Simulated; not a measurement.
**La2Cu3Ni: single-point calculation**

La2Cu3Ni (Pmm2, 6 atoms in the cell), computed with DFT PBEsol, scalar-relativistic, plane waves, PAW, spin-polarised.

The structure derives from a Materials Project entry. Figures and captions count atoms from 1; the log counts them from 0 in places.

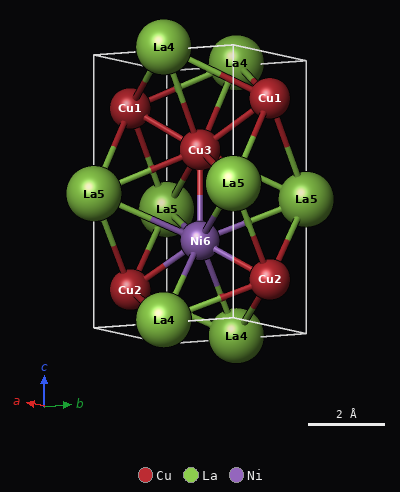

Fig. 1: The structure as given in the input (ball-and-stick view of the cell of the calculation, seen at an oblique angle; atoms are numbered from 1 in the order of the input). An atom can appear more than once, as a periodic image.

### Summary

- outcome: converged
- space group (tolerance 0.01 Å): Pmm2 (25)
- electrons treated: 97
- free energy: −37894.9686 eV
- Fermi energy: 12.922 eV
- gap on the k-point mesh: none (metallic)
- net moment of the cell: 0.00 μB
- integrated absolute moment: 0.00 μB
- pressure: −3.26 GPa
- largest force (length of the vector): 0.040 eV/Å
- hardware: 8 threads of AMD EPYC (Zen 3), 64 GiB of memory available, shared host
- wall time: 23 s (CPU time 2.5 min)
- peak memory: 0.91 GiB

The electronic state found may not be the lowest one. The program warns: some starting moments were not kept.

### The input
```yaml
crystal:
  lattice:
    - [3.88054096, 0.0, 0.0]
    - [0.0, 4.2917439, 0.0]
    - [0.0, 0.0, 7.33165812]
  atoms:
    - { symbol: Cu, position: [0.5, 0.0, 0.8333196] }
    - { symbol: Cu, position: [0.5, 0.0, 0.169622] }
    - { symbol: Cu, position: [0.5, 0.5, 0.66380956] }
    - { symbol: La, position: [0.0, 0.5, 0.01096406] }
    - { symbol: La, position: [0.0, 0.0, 0.49212728] }
    - { symbol: Ni, position: [0.5, 0.5, 0.33015649], spin: 0.8 }
basis:
  ecutwfc: 420
kpoints:
  mp_grid: { grid: [6, 4, 4] }
hamiltonian:
  xc: pbesol
scf:
  occupations: { method: gaussian, width: 0.1 }
  lower_state_search: "off"
output:
  forces: true
  stress: true
  eigenvalues: true
  populations: true
magnetization:
  spin_polarized: true
```

Run as:
```bash
dft run input.yaml --threads 8 --pin off --max-ram 14336MiB --backend cpu --events-out ev --progress --plain --runs-dir out
```

### Output
```
La: projections on atomic orbitals take those of the free atom [Kr 4d10] 4f0 5s2 5p6 5d1 6s2, of charge +0.00 (hamiltonian.pseudopotentials.projection_atoms); the dataset's partial waves leave at most 1.9e-5 of an orbital's norm unspanned inside its sphere
Engine: dft, x86_64-unknown-linux-gnu
Pseudopotentials: kind: paw
Pseudopotential: Cu, paw, valence charge 19, recommended cutoff 420 eV (normal), Cu.paw
Pseudopotential: La, paw, valence charge 11, recommended cutoff 420 eV (normal), La.paw
Pseudopotential: Ni, paw, valence charge 18, recommended cutoff 420 eV (normal), Ni.paw
Functional definition: PBEsol
  exchange = pbesol_x
  correlation = pbesol_c
Crystal: 6 atoms, lattice volume = 122.104 Å³
Basis set: ecut = 420 eV, 2383 PW (Γ), exchange–correlation on 54×60×100 points (8 copies of the dense FFT grid, shifted against one another)
Bands: 59, of which v1, the nominal top of the filled ones, is band 49 counted from 1 (48 counted from 0)
Symmetry: 4 space group operations
Space group: Pmm2 (ITA 25), of the structure as read, at distance tolerance 5.0e-5 Å
Magnetic group: BNS 25.57 (UNI 155), of the structure as read, at distance tolerance 5.0e-5 Å
k-points: 36 of 96 (time reversal used)
Non-local potential: Cu, projectors of the file, l = 0: 3, l = 1: 2, l = 2: 3, l = 3: 1
Non-local potential: La, projectors of the file, l = 0: 3, l = 1: 2, l = 2: 2, l = 3: 3
Non-local potential: Ni, projectors of the file, l = 0: 3, l = 1: 2, l = 2: 3, l = 3: 1
PAW form: soft (Blöchl's): semilocal exchange-correlation on the pseudo side does not see the compensation charge
PAW frozen core: Cu, regenerated for the run's functional, and the local potential with it (the file was generated under x = pbe(κ = 0.804, μ = 0.2195149727645171), c = pbe(β = 0.06672455060314922))
PAW frozen core: La, regenerated for the run's functional, and the local potential with it (the file was generated under x = pbe(κ = 0.804, μ = 0.2195149727645171), c = pbe(β = 0.06672455060314922))
PAW frozen core: Ni, regenerated for the run's functional, and the local potential with it (the file was generated under x = pbe(κ = 0.804, μ = 0.2195149727645171), c = pbe(β = 0.06672455060314922))
PAW one-centre angular grid: Cu, 590 points (default); XC on 64 Gauss nodes
PAW one-centre angular grid: La, 590 points (default); XC on 64 Gauss nodes
PAW one-centre angular grid: Ni, 590 points (default); XC on 64 Gauss nodes
Initial density: superposition of atomic densities (chi_scale 0.1, normalization cell, long waves kept (reshape's long-wave potential 0.00 eV rms))
Starting moments: Σ|m| = 0.8 μB on 1 of 6 sites
Initial wavefunctions: pseudopotential atomic-orbital guess
Functional: x = pbesol(κ = 0.804, μ = 0.12345679012345678), c = pbesol(β = 0.046)
SCF iter   1: F=—  HF=-37931.264785 eV  |F-HF|=—  |Δ(HF+E_count)|=         —  Δρ=5.49e-1 (↑5.45e-1 ↓5.49e-1)  dr2=1.52e3  dr2_m=8.37e-1  M=0.096 μB ∫|m|=0.182 μB  β_m=0.30  ethr=3.10e-3  ⟨swp⟩=5.4  Hψ=14297  notcnv=0
preconditioner: auto → Kerker (q_TF=auto, 2.626 Å⁻¹)  [metal: Δε(μ)=0.002 eV  Ē_g=5.804 eV  σ=0.100 eV  W_gap=0.01  n_scr=38 (ndim 8)  ℏωp=26.2 eV  f_vac=0.000  D(μ)=22.62/eV (n_scr^D=404)]
spin=Collinear: Kerker preconditioning applied to the charge; magnetization (m = ρ↑ − ρ↓) channel mixes plain (no charge-response kernel on spin).
SCF iter   2: F=—  HF=-37974.720710 eV  |F-HF|=—  |Δ(HF+E_count)|=    4.35e1  Δρ=2.59e-1 (↑2.55e-1 ↓2.59e-1)  dr2=1.89e2  dr2_m=4.33e-2  M=0.678 μB ∫|m|=0.828 μB  β_m=1.00  ethr=3.10e-3  ⟨swp⟩=14.5  Hψ=30642  notcnv=0  defer=41
SCF iter   3: F=—  HF=-37909.642159 eV  |F-HF|=—  |Δ(HF+E_count)|=    6.51e1  Δρ=1.49e-1 (↑1.29e-1 ↓1.49e-1)  dr2=6.32e1  dr2_m=7.82e-1  M=0.039 μB ∫|m|=0.151 μB  β_m=0.30  ethr=3.10e-3  ⟨swp⟩=4.4  Hψ=11521  notcnv=0  defer=298
SCF iter   4: F=—  HF=-37901.475563 eV  |F-HF|=—  |Δ(HF+E_count)|=    8.17e0  Δρ=9.18e-2 (↑9.17e-2 ↓9.18e-2)  dr2=2.97e1  dr2_m=2.70e-1  M=0.073 μB ∫|m|=0.241 μB  β_m=0.30  ethr=3.10e-3  ⟨swp⟩=3.6  Hψ=9322  notcnv=0  defer=318
SCF iter   5: F=—  HF=-37896.807336 eV  |F-HF|=—  |Δ(HF+E_count)|=    4.67e0  Δρ=4.06e-2 (↑4.04e-2 ↓4.06e-2)  dr2=7.81e0  dr2_m=1.60e-1  M=0.057 μB ∫|m|=0.208 μB  β_m=0.30  ethr=3.10e-3  ⟨swp⟩=4.3  Hψ=9498  notcnv=0  defer=332
SCF iter   6: F=—  HF=-37896.972300 eV  |F-HF|=—  |Δ(HF+E_count)|=   1.65e-1  Δρ=5.51e-2 (↑4.91e-2 ↓5.51e-2)  dr2=9.28e0  dr2_m=1.14e-1  M=0.024 μB ∫|m|=0.161 μB  β_m=0.30  ethr=3.10e-3  ⟨swp⟩=4.8  Hψ=10562  notcnv=0  defer=355
Mixer restart at iter 6: flushing history
spin-set hold released at iteration 6 (site moments contracting): the magnetisation degrees of freedom join the quasi-Newton model from the next iteration; the mixer history was flushed
SCF iter   7: F=—  HF=-37895.282060 eV  |F-HF|=—  |Δ(HF+E_count)|=    1.69e0  Δρ=2.50e-2 (↑2.50e-2 ↓1.58e-2)  dr2=1.53e0  dr2_m=3.03e-2  M=0.086 μB ∫|m|=0.200 μB  β_m=0.28  ethr=3.10e-3  ⟨swp⟩=5.2  Hψ=9752  notcnv=0  defer=362
SCF iter   8: F=—  HF=-37895.148254 eV  |F-HF|=—  |Δ(HF+E_count)|=   1.34e-1  Δρ=2.00e-2 (↑8.24e-3 ↓2.00e-2)  dr2=1.08e0  dr2_m=5.27e-2  M=0.019 μB ∫|m|=0.130 μB  β_m=0.26  ethr=1.57e-3  ⟨swp⟩=3.3  Hψ=6465  notcnv=0  defer=356
SCF iter   9: F=—  HF=-37895.055563 eV  |F-HF|=—  |Δ(HF+E_count)|=   9.27e-2  Δρ=8.84e-3 (↑7.23e-3 ↓8.84e-3)  dr2=3.31e-1  dr2_m=3.04e-2  M=0.029 μB ∫|m|=0.130 μB  β_m=0.40  ethr=1.11e-3  ⟨swp⟩=4.3  Hψ=7089  notcnv=0  defer=359
SCF iter  10: F=—  HF=-37894.971658 eV  |F-HF|=—  |Δ(HF+E_count)|=   8.39e-2  Δρ=3.44e-3 (↑3.21e-3 ↓3.44e-3)  dr2=2.46e-2  dr2_m=5.39e-3  M=0.011 μB ∫|m|=0.073 μB  β_m=0.47  ethr=3.41e-4  ⟨swp⟩=6.1  Hψ=9346  notcnv=0  defer=357
SCF iter  11: F=—  HF=-37894.971376 eV  |F-HF|=—  |Δ(HF+E_count)|=   2.82e-4  Δρ=3.27e-3 (↑3.27e-3 ↓2.85e-3)  dr2=2.55e-2  dr2_m=1.99e-3  M=0.005 μB ∫|m|=0.050 μB  β_m=0.47  ethr=2.54e-5  ⟨swp⟩=3.4  Hψ=8795  notcnv=0  defer=354
SCF iter  12: F=—  HF=-37894.970110 eV  |F-HF|=—  |Δ(HF+E_count)|=   1.27e-3  Δρ=1.76e-3 (↑1.36e-3 ↓1.76e-3)  dr2=8.82e-3  dr2_m=9.13e-4  M=0.003 μB ∫|m|=0.032 μB  β_m=0.49  ethr=2.54e-5  ⟨swp⟩=3.0  Hψ=6528  notcnv=0  defer=353
SCF iter  13: F=—  HF=-37894.968628 eV  |F-HF|=—  |Δ(HF+E_count)|=   1.48e-3  Δρ=9.88e-4 (↑3.50e-4 ↓9.88e-4)  dr2=1.79e-3  dr2_m=1.58e-4  M=0.000 μB ∫|m|=0.016 μB  β_m=0.63  ethr=9.09e-6  ⟨swp⟩=2.8  Hψ=6476  notcnv=0  defer=352
SCF iter  14: F=—  HF=-37894.968711 eV  |F-HF|=—  |Δ(HF+E_count)|=   8.31e-5  Δρ=4.74e-4 (↑4.72e-4 ↓4.74e-4)  dr2=6.19e-4  dr2_m=3.16e-5  M=-0.000 μB ∫|m|=0.008 μB  β_m=0.50  ethr=1.85e-6  ⟨swp⟩=2.1  Hψ=6215  notcnv=0  defer=351
SCF iter  15: F=—  HF=-37894.968650 eV  |F-HF|=—  |Δ(HF+E_count)|=   6.04e-5  Δρ=2.67e-4 (↑2.67e-4 ↓1.73e-4)  dr2=1.49e-4  dr2_m=1.28e-5  M=-0.000 μB ∫|m|=0.006 μB  β_m=0.72  ethr=6.39e-7  ⟨swp⟩=2.3  Hψ=6581  notcnv=0  defer=350
SCF iter  16: F=—  HF=-37894.968655 eV  |F-HF|=—  |Δ(HF+E_count)|=   4.53e-6  Δρ=2.94e-4 (↑2.94e-4 ↓2.24e-4)  dr2=2.77e-4  dr2_m=1.55e-6  M=-0.000 μB ∫|m|=0.002 μB  β_m=0.63  ethr=1.54e-7  ⟨swp⟩=2.4  Hψ=6851  notcnv=0  defer=348
SCF iter  17: F=—  HF=-37894.968654 eV  |F-HF|=—  |Δ(HF+E_count)|=   1.35e-6  Δρ=2.98e-4 (↑2.31e-4 ↓2.98e-4)  dr2=2.37e-4  dr2_m=1.84e-6  M=-0.000 μB ∫|m|=0.002 μB  β_m=0.48  ethr=1.54e-7  ⟨swp⟩=2.4  Hψ=6729  notcnv=0  defer=348
SCF iter  18: F=—  HF=-37894.968637 eV  |F-HF|=—  |Δ(HF+E_count)|=   1.68e-5  Δρ=1.38e-4 (↑9.78e-5 ↓1.38e-4)  dr2=4.85e-5  dr2_m=6.31e-7  M=-0.000 μB ∫|m|=0.001 μB  β_m=0.74  ethr=1.54e-7  ⟨swp⟩=1.8  Hψ=4500  notcnv=0  defer=348
SCF iter  19: F=—  HF=-37894.968645 eV  |F-HF|=—  |Δ(HF+E_count)|=   8.50e-6  Δρ=4.01e-5 (↑2.99e-5 ↓4.01e-5)  dr2=4.87e-6  dr2_m=4.59e-8  M=-0.000 μB ∫|m|=0.000 μB  β_m=0.66  ethr=5.00e-8  ⟨swp⟩=2.0  Hψ=5874  notcnv=0  defer=348
SCF iter  20: F=—  HF=-37894.968645 eV  |F-HF|=—  |Δ(HF+E_count)|=   1.27e-7  Δρ=2.88e-5 (↑2.88e-5 ↓2.69e-5)  dr2=2.67e-6  dr2_m=5.18e-9  M=-0.000 μB ∫|m|=0.000 μB  β_m=0.47  ethr=5.02e-9  ⟨swp⟩=2.4  Hψ=7578  notcnv=0  defer=348
SCF iter  21: F=—  HF=-37894.968645 eV  |F-HF|=—  |Δ(HF+E_count)|=   2.89e-7  Δρ=2.03e-5 (↑2.03e-5 ↓1.86e-5)  dr2=1.64e-6  dr2_m=1.05e-9  M=-0.000 μB ∫|m|=0.000 μB  β_m=0.38  ethr=2.75e-9  ⟨swp⟩=2.1  Hψ=5871  notcnv=0  defer=348
SCF iter  22: F=—  HF=-37894.968645 eV  |F-HF|=—  |Δ(HF+E_count)|=   9.94e-8  Δρ=5.82e-6 (↑5.77e-6 ↓5.82e-6)  dr2=1.65e-7  dr2_m=7.55e-11  M=-0.000 μB ∫|m|=0.000 μB  β_m=0.62  ethr=1.69e-9  ⟨swp⟩=1.9  Hψ=4491  notcnv=0  defer=348
iter 23 did not close the SCF: its close was put off for a magnetic moment that had not settled (scf_convergence_deferred on its scf_iter line)
SCF iter  23: F=-37894.968645 eV  HF=-37894.968645 eV  |F-HF|=5.28e-9  |Δ(HF+E_count)|=   8.98e-9  Δρ=1.59e-6 (↑1.59e-6 ↓1.01e-6)  dr2=6.31e-9  dr2_m=1.24e-10  M=-0.000 μB ∫|m|=0.000 μB  β_m=0.77  ethr=1.03e-10  ⟨swp⟩=18.2  Hψ=28268  notcnv=0
SCF iter  24: F=-37894.968645 eV  HF=-37894.968645 eV  |F-HF|=7.93e-10  |Δ(HF+E_count)|=  6.55e-11  Δρ=4.80e-7 (↑4.80e-7 ↓4.59e-7)  dr2=8.44e-10  dr2_m=1.14e-12  M=-0.000 μB ∫|m|=0.000 μB  ethr=6.51e-12  ⟨swp⟩=1.9  Hψ=9580  notcnv=0
WARN: the starting moments were not kept: the SCF closed with an absolute magnetisation of 2.4e-6 μB, where they sum to 0.8 μB in size (1 site). That is at most 0.1 of that sum. Measured as dr2_m measures the in/out step, that magnetisation stands 7.3e-13 eV from none, at or under the dr2_threshold of 1.0e-7 eV: it is no larger than a step whose dr2_m would equal this threshold. The system may hold no moment; this SCF shows only that its start led to no more than that. To try another start: raise the starting moments (crystal.atoms[].spin, magnetization.per_species, magnetization.initial_magnetization, or on a non-collinear deck that types none of these the spinor_matrix: blocks that start its atoms; where the total moment is fixed, keep their sum and leave initial_magnetization as it is; typed ones take the place of any that the run laid by itself, positive ones on a crystal's lanthanoids without a Hubbard term where scf.initial_density.shell_occupations: [] is typed) or, if the notice of its spin-set hold's release reads "site moments contracting" or "site moments show no strong build", lengthen the hold (scf.mixing.spin_hold: { on: { confirm: 4 } }). Each may lead to a state that holds a moment. A second SCF, from the converged charge density, with the starting moments and any scf.initial_density.shell_occupations laid on it anew, would have followed, and was not run: the deck does not ask for one (magnetization.retry_lost_moments is false, the default). To let it run, set magnetization.retry_lost_moments: true and run the deck again, where that key's refused combinations let it; where memory then withholds it, that run's warning says so.
SCF 1 converged in 24 iterations: F = -37894.968645 eV  dr2 = 8.44e-10
  greatest PAW one-centre occupation: 1.001 electrons in one spin orbital (limit 2), on the Ni atom at site 5 (counted from 0), in its partial waves of l = 1
```

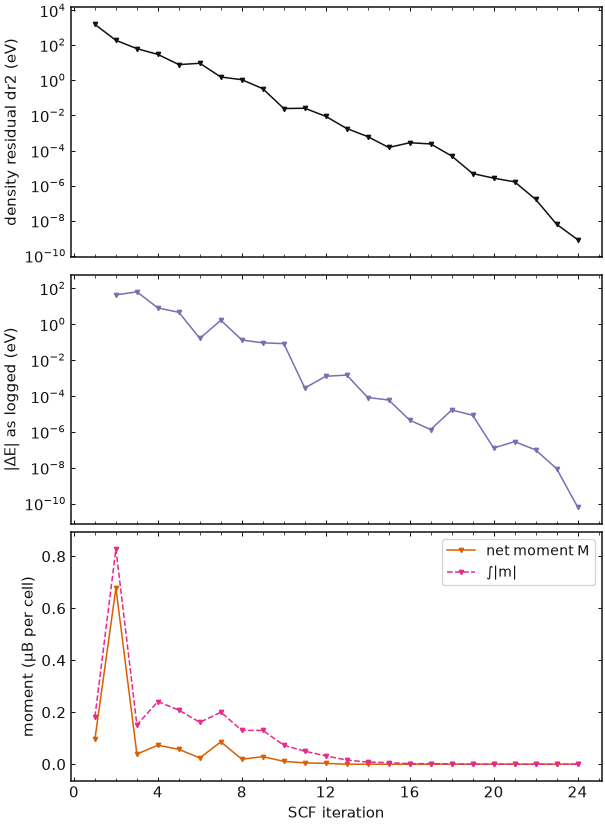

Fig. 2: Convergence of the self-consistent field: density residual dr2, size of the energy change and magnetic moment against the SCF iteration. The residual falls almost steadily, with no more than small rises. The net moment goes from 0.1 to 0.0 μB per cell, with excursions between 0.0 and 0.7 on the way, and ∫|m| falls to zero.

```
SCF converged after 24 iterations
Magnetization: -0.0000 μB (48.5000 up, 48.5000 down)
Absolute magnetization: 0.0000 μB (∫|ρ↑−ρ↓|, with the PAW one-centre terms)
Spin contamination: 0.0000 ħ² per cell (⟨S²⟩ above its minimum at these occupations)
Per-site moments (μB) at R_I (Å): [(5.979117824413579e-8, 1.0170823664658888), (4.642552494565939e-8, 1.0095770227833905), (2.231456222710613e-8, 1.009069973970477), (-8.333075104663627e-8, 1.2539749857656375), (-1.7767449294268077e-8, 1.261704093129314), (-2.1961765233177247e-7, 1.009069973970477)]
Free energy (F): -37894.968645 eV
Harris-Foulkes:  -37894.968645 eV  (|F-HF|=7.93e-10)
Internal energy: -37894.948484 eV  (E = F + TS)
E sigma→0 (E₀):  -37894.958564 eV
Entropy (-TS):   -0.020161 eV (-3.360 meV/atom)
Fermi energy:    12.922199 eV
--- Per-component energies (eV) ---
  E_band       = -1714.155697
  E_kinetic    = 1569.204221
  E_local      = -21308.238077  (includes V_loc(G=0)·N_el)
  E_nonlocal   = 2003.751349
  E_hartree    = 9385.823059
  E_xc         = -625.848097
  E_vxc        = -746.718499  (∫ρ·V_xc dr)
  E_paw        = -17132.207202  (= ΣΔE_a)
  E_vpaw       = -2003.799415  (= ΣTr[D̂ρ^β])
  E_aug_tail   = 0.001294  (compensation charges beyond the density's cutoff)
  E_ewald      = -11788.589945
  E_core_change = 1.154914  (= ΣΔE_core)
  E_smearing   = -0.020161  (= −TS)
  E_closure    = 0.000000  (closes the sum)
  Σ components = -37894.968645   (vs F -37894.968645, Δ=0.00e0)
--- Forces (eV/Å), atoms counted from 1 ---
  atom   1  Cu     0.00000000     0.00000000    -0.00431382
  atom   2  Cu     0.00000000     0.00000000    -0.00380336
  atom   3  Cu     0.00000000     0.00000000     0.01456018
  atom   4  La     0.00000000     0.00000000     0.03992194
  atom   5  La     0.00000000     0.00000000    -0.00880010
  atom   6  Ni     0.00000000     0.00000000    -0.03756372
  max |Σ_I F_I| component: 1.12e-6 eV/Å
--- Stress (GPa, compression-positive) ---
       -3.186238       0.000000       0.000000
        0.000000      -3.239036       0.000000
        0.000000       0.000000      -3.368130
  P = ⅓ Tr σ = -3.2645 GPa (-32.645 kbar)
--- Band table (eV; the first three rows and the last of 72) ---
  k-point 0 ↑: bands = ["-99.5258", "-99.4615", "-99.4331", "-89.4751", "-57.0759", "-57.0426", "-57.0209", "-56.9987", "-56.9895", "-56.9732", "-56.9709", "-56.9424", "-56.9273", "-50.0437", "-50.0279", "-50.0186", "-19.5645", "-19.5057", "-3.5846", "-3.2417", "-3.1225", "-3.1144", "-3.0337", "-2.9695", "6.6077", "8.9082", "9.1758", "9.2765", "9.4680", "9.5586", "9.5671", "9.7496", "9.8428", "9.8457", "9.8643", "9.9535", "10.0329", "10.1242", "10.2160", "10.3017", "10.4638", "10.5163", "11.1011", "11.4679", "11.5064", "11.6521", "11.9470", "13.3784", "13.4565", "13.7150", "13.9832", "14.2021", "14.4865", "14.7408", "14.7581", "14.9730", "15.0096", "15.0144", "15.1246"]
  k-point 1 ↑: bands = ["-99.5258", "-99.4615", "-99.4331", "-89.4751", "-57.0758", "-57.0426", "-57.0209", "-56.9987", "-56.9895", "-56.9732", "-56.9709", "-56.9424", "-56.9273", "-50.0437", "-50.0279", "-50.0186", "-19.5620", "-19.5082", "-3.5247", "-3.2317", "-3.1913", "-3.1249", "-3.0300", "-2.9732", "6.8574", "8.4514", "9.1177", "9.2599", "9.5474", "9.5873", "9.6212", "9.7006", "9.7577", "9.8127", "9.8318", "9.9925", "10.0002", "10.1109", "10.3000", "10.3564", "10.4744", "10.7021", "11.0254", "11.4825", "11.5238", "11.6514", "12.1378", "13.1578", "13.5106", "13.7834", "14.0331", "14.1372", "14.4473", "14.6920", "14.8844", "14.9782", "14.9954", "15.0545", "15.0979"]
  k-point 2 ↑: bands = ["-99.5259", "-99.4615", "-99.4331", "-89.4751", "-57.0759", "-57.0426", "-57.0209", "-56.9987", "-56.9895", "-56.9732", "-56.9709", "-56.9424", "-56.9274", "-50.0437", "-50.0279", "-50.0186", "-19.5593", "-19.5109", "-3.4107", "-3.3141", "-3.2191", "-3.1379", "-3.0258", "-2.9775", "7.4369", "7.6538", "9.2630", "9.3762", "9.5366", "9.5600", "9.5815", "9.6139", "9.6600", "9.7766", "9.8210", "9.9772", "10.0262", "10.1187", "10.3672", "10.4088", "10.4845", "10.8444", "10.9241", "11.4573", "11.5805", "11.6507", "12.4767", "12.7574", "13.8176", "13.8850", "13.8973", "14.0532", "14.4882", "14.5528", "14.9056", "14.9828", "15.0033", "15.0896", "15.1090"]
  k-point 35 ↓: bands = ["-99.5258", "-99.4611", "-99.4335", "-89.4751", "-57.0760", "-57.0430", "-57.0208", "-56.9983", "-56.9810", "-56.9796", "-56.9715", "-56.9376", "-56.9341", "-50.0435", "-50.0282", "-50.0188", "-19.4980", "-19.4512", "-3.6177", "-3.5734", "-3.4666", "-3.4150", "-3.1509", "-3.1421", "8.2088", "8.4303", "9.2939", "9.3816", "9.4976", "9.5945", "9.6033", "9.7291", "9.7574", "9.8672", "10.1704", "10.3015", "10.3418", "10.3567", "10.4158", "10.7920", "10.9525", "11.2865", "11.5478", "11.7842", "11.8863", "11.8996", "12.2922", "12.3314", "12.4588", "12.5563", "12.5729", "12.5754", "14.1609", "14.2835", "14.9879", "15.0286", "15.0366", "15.0798", "15.1856"]
--- Löwdin populations: 6 sites ---
  site symbol       q [e]    m [muB]
     0     Cu     18.7359     0.0000
     1     Cu     18.6690     0.0000
     2     Cu     18.7252     0.0000
     3     La     11.3055    -0.0000
     4     La     11.2906    -0.0000
     5     Ni     17.8229    -0.0000
  spilling = 0.004648 (of n_electrons = 97.000000)
```
